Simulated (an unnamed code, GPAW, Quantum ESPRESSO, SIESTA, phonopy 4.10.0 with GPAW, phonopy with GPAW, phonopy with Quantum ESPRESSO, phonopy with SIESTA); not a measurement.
# LiMg: heat capacity C_V against temperature, fitted and tested on a withheld row

System: LiMg, 1 Li and 1 Mg in the cell, space group Pm-3m. Cell as run: a = 3.363, b = 3.363, c = 3.363 Å, angles 90.0, 90.0, 90.0°, 2 atoms.

Method: DFT LDA, scalar-relativistic, plane waves, GPAW PAW setups (phonopy 4.10.0 with GPAW 26.7.0). Settings shared by all rows: cutoff 650 eV, smearing width 0.1 eV, 5×5×5 k-mesh, own relaxed cell on, 2×2×2 supercell, displacement 0.01 Å, n displaced cells 2. These are harmonic frequencies at zero temperature: anharmonic shifts and linewidths and thermal expansion are left out. The runs are without spin polarisation, although the cell has an odd electron count or an open d or f shell, so a magnetic state was not tested. The q mesh stands for a supercell only 6.7 Å across, so branches between the solved wavevectors are rough. The structure comes from a database and need not be the phase that is stable at ambient conditions.

Harmonic thermodynamic functions per atom, summed by phonopy over a mesh off the zone centre; melting is ignored.

The table, with one value held back:

```csv
temperature (K),heat capacity C_V (J/mol-atom/K)
0,0.00
50,4.24
100,11.82
200,19.69
300,22.33
400,?
500,23.94
600,24.24
700,24.42
800,24.54
900,24.63
1000,24.69
```

Choose a law, fit it, and give the withheld heat capacity C_V (temperature = 400 K).

**Law.** At high temperature the harmonic heat capacity approaches 3R as C_V = 3R (1 − Θ²/20T² + b/T⁴), a parabola in 1/T², with Θ the second-moment Debye temperature. Only rows above 0.85 × 3R are used. In symbols, C_V = c0 + c1 w + c2 w², w = 10⁴/T², with heat capacity C_V in J/mol-atom/K.

**Fit.** Least squares on 7 rows gives c0 = 24.9466, c1 = -26.1239 and c2 = 23.1813.

```csv
temperature (K),w,computed,fit,computed − fit
300,0.11111,22.33,22.330,0.000
500,0.04,23.94,23.939,0.001
600,0.027778,24.24,24.239,0.001
700,0.020408,24.42,24.423,-0.003
800,0.015625,24.54,24.544,-0.004
900,0.012346,24.63,24.628,0.002
1000,0.01,24.69,24.688,0.002
```

The intercept, 24.95, stands against 3R = 24.94 J/(mol K). From the linear term, Θ = √(−20 × 10⁴ c1 / c0) = 458 K.

**Prediction.** At temperature = 400 K, w = 0.0625, so the law predicts 23.404 J/mol-atom/K. The computed value is 23.41 J/mol-atom/K, within one unit of its last digit of the prediction. The row lies between fitted rows, so this is an interpolation. The miss is of the size of the rounding of the printed values.

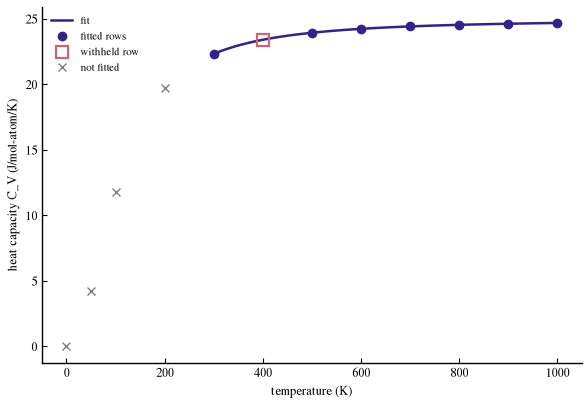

The rows, the fitted law and the withheld row.

Measured cost: 2.9 min on 4 MPI ranks of Arm Neoverse V2, shared host (GPAW, forces on displaced supercells, LDA, LiMg, 2 atoms in the unit cell, k-mesh 5×5×5, supercell 2×2×2).

[Host names and launcher messages were left out of these logs when they were recorded.]

[Logs are printed without paths, hosts, clocks, repeated set-up lines and the standing remarks that a program may print on its own settings, such as how far it seeks lower states.]

[Hosts, paths, dates, database ids (printed as entryN), source tags and the programs' standing remarks are cut or masked in the printed files.]

[This study's Quantum ESPRESSO runs used version 7.5.]
